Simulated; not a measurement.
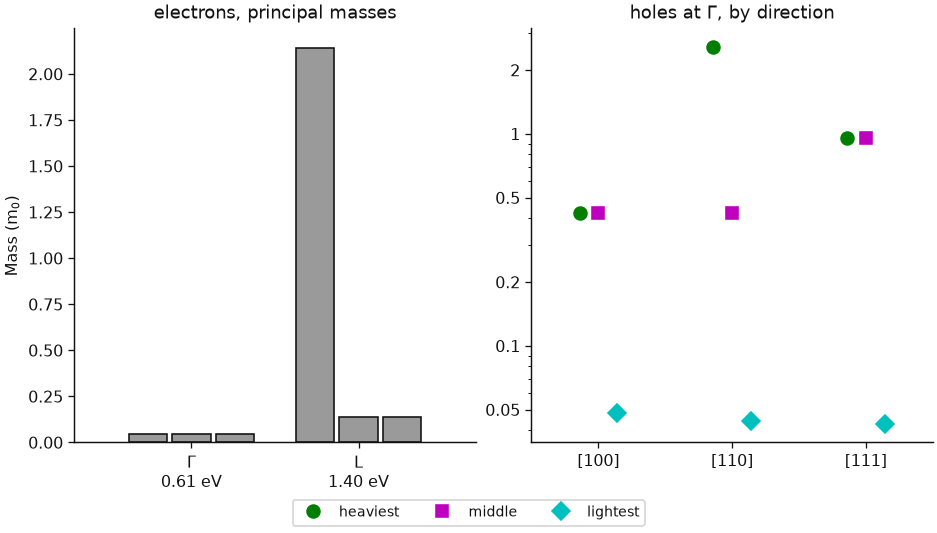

Effective masses at the band extrema of zincblende InP, space group F-43m (No. 216), 2 atoms in the primitive cell (cubic a = 5.861 Å), in units of the free-electron mass, from finite differences of the levels. Left, the three principal masses of each conduction valley, with its energy above the valence top; right, the masses of the bands that meet at the valence top.

Level of theory: PBEsol, all-electron LAPW, no spin polarisation, no spin-orbit coupling, 8×8×8 k mesh, fixed occupations.

Question: What are the masses of the lowest valley?

Answer: It lies at Γ, 0.61 eV above the valence top, and is isotropic with m* = 0.0486.

Question: How do the hole masses depend on direction?

Answer: Along [100] 0.425, 0.425 and 0.0484; along [110] 2.57, 0.425 and 0.0442; along [111] 0.958, 0.958 and 0.043.

| valley | energy (eV) | valleys | m1 | m2 | m3 |
| --- | --- | --- | --- | --- | --- |
| Γ | 0.61 | 1 | 0.0486 | 0.0486 | 0.0486 |
| L | 1.40 | 4 | 2.14 | 0.136 | 0.136 |

Spin-orbit coupling is left out, which matters for In. LDA, GGA and most meta-GGA functionals understate gaps. Without spin-orbit coupling the bands that meet at the top aren't the heavy and light holes of experiment. An understated gap makes light masses too light.

Timing: the run behind this (2 atoms in its input) took 5.9 s on one thread of Intel Xeon 6975P-C (Granite Rapids), with a peak memory of 0.33 GiB. The command was `dft run input.yaml --threads 1 --pin off --max-ram 3072MiB --backend cpu --events-out ev --progress --plain --runs-dir out`. The host was shared, so the time is rough. The program was a development build.
